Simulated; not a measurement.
# How the atoms sit in Sr₂MgMoO₆

Sr₂MgMoO₆ in the tetragonal space group I4/m, a = 5.468 Å and c = 7.870 Å. This is the relaxed structure, by LDA.

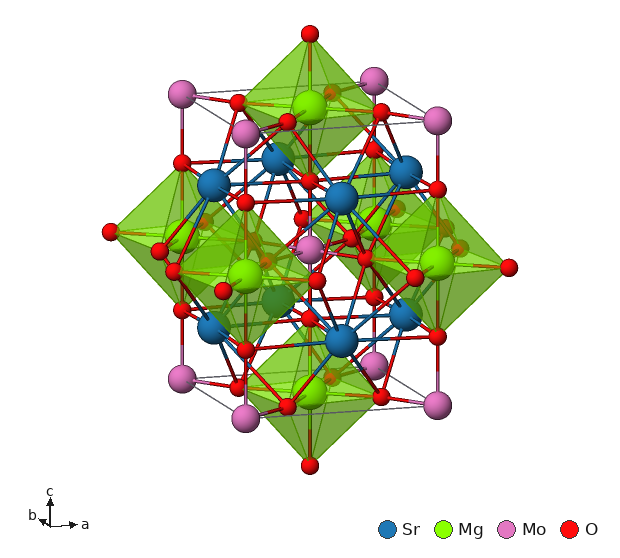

The Mg atoms sit inside the shaded polyhedra. Thin lines mark the conventional cell. Atoms beyond the cell are drawn where they complete the neighbours of those inside.

Around each Sr lie twelve O, at the corners of a distorted cuboctahedron, eight at 2.54–2.73 Å and four at 3.00 Å. Around each Mg lie six O, at the corners of an octahedron, 2.02–2.03 Å away. Around each Mo lie six O, at the corners of an octahedron, 1.90–1.91 Å away. The SrO₁₂ cuboctahedra share faces and corners with one another. No two MgO₆ octahedra have an atom in common. Each O is bound to one Mg, one Mo and four Sr. Taken together, the bonds run through the whole crystal in three dimensions.

The conventional cell holds 2 formula units in 235.3 Å³, which makes a density of 5.53 g/cm³. Whether Sr₂MgMoO₆ takes this structure at room conditions isn't tested here.

Run time: 29 s on 4 threads of Arm Neoverse V2, shared host (cell relaxation, LDA, Sr2MgMoO6, 10 atoms, k-mesh 7×7×7, cutoff 420 eV).
